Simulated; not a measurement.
# (NH₄)₂NaFeF₆: contact shifts fall as the crystal warms

(NH₄)₂NaFeF₆ (space group Fm3̄m, No. 225). Its Fe ions each carry a spin of 5/2, and some of their spin density reaches the other nuclei. That density was computed with PBE (U = 4 eV on Fe), relaxed atoms and all moments parallel, and scaled down to the polarisation that a field gives above the ordering temperature, as S(S + 1)/(T − θ), with θ set to zero, which leaves the size of the shifts rough.

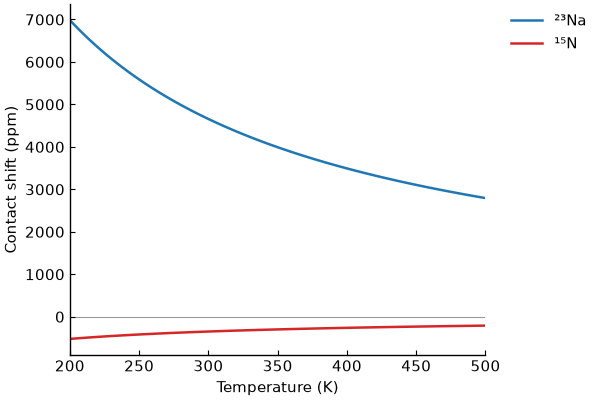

Of the nuclei drawn, Na shifts most, from 6350 ppm at 220 K to 2910 ppm at 480 K. With θ = 0 each shift is proportional to 1/T, which is Curie's law; couplings between the moments change that. F and H are not drawn. Where the shift is negative, as on N, the spin density at the nucleus points against the moments. A line that moves so with temperature is how one tells a paramagnetic shift from an ordinary chemical shift, which hardly moves. Orbital shifts and those from an anisotropic g aren't included. Whether NaFeN₂H₈F₆ takes this structure at room conditions isn't tested here.

The run (SCF and fields at the nuclei, PBE+U, spin-polarised, NaFeH8N2F6, 18 atoms, k-mesh 5×5×5, cutoff 420 eV) took 6.8 s on 4 threads of Arm Neoverse V1, shared host.
